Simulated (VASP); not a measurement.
# Electron bands of CdF₂, by element

CdF₂, cubic, space group Fm3̄m (No. 225); a = 5.437 Å. Calculated in VASP with the rev-vdW-DF2 functional (6 × 6 × 6 k-points). The size of the dots shows how much of each state lies on each element, as shares of the weight projected on atoms.

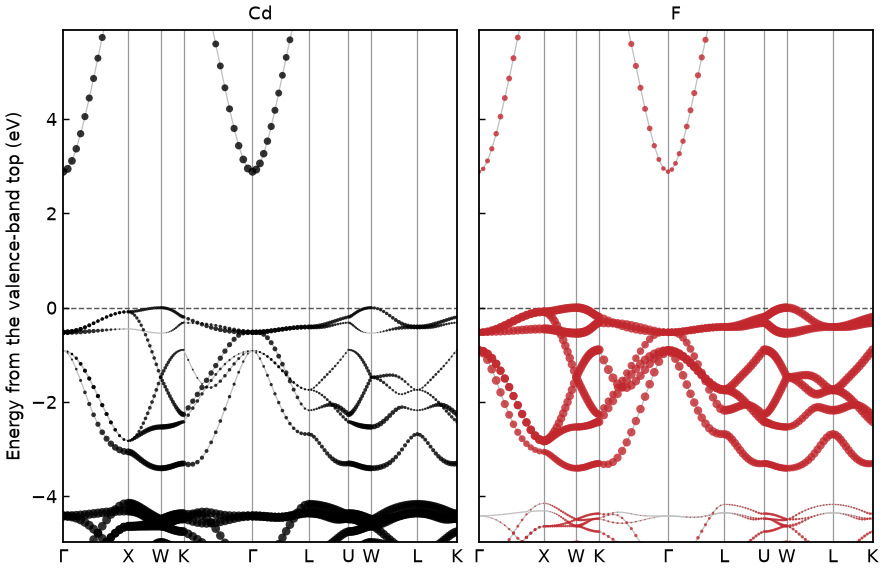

At the valence-band top, at W, 88 % of the weight lies on F and 12 % on Cd. At the conduction-band bottom, at Γ, 76 % of the weight lies on Cd and 24 % on F. On the lines shown, the highest filled state is at W, the lowest empty one at Γ. The gap between them is 2.88 eV and indirect; the smallest vertical gap is 3.41 eV, at Γ. Spin–orbit coupling isn't included.

Measured cost: 44 s on 2 MPI ranks of Intel Xeon 6975P-C (Granite Rapids), shared host (VASP, SCF and bands, rev-vdW-DF2, CdF2, 3 atoms, k-mesh 6×6×6, cutoff 520 eV).
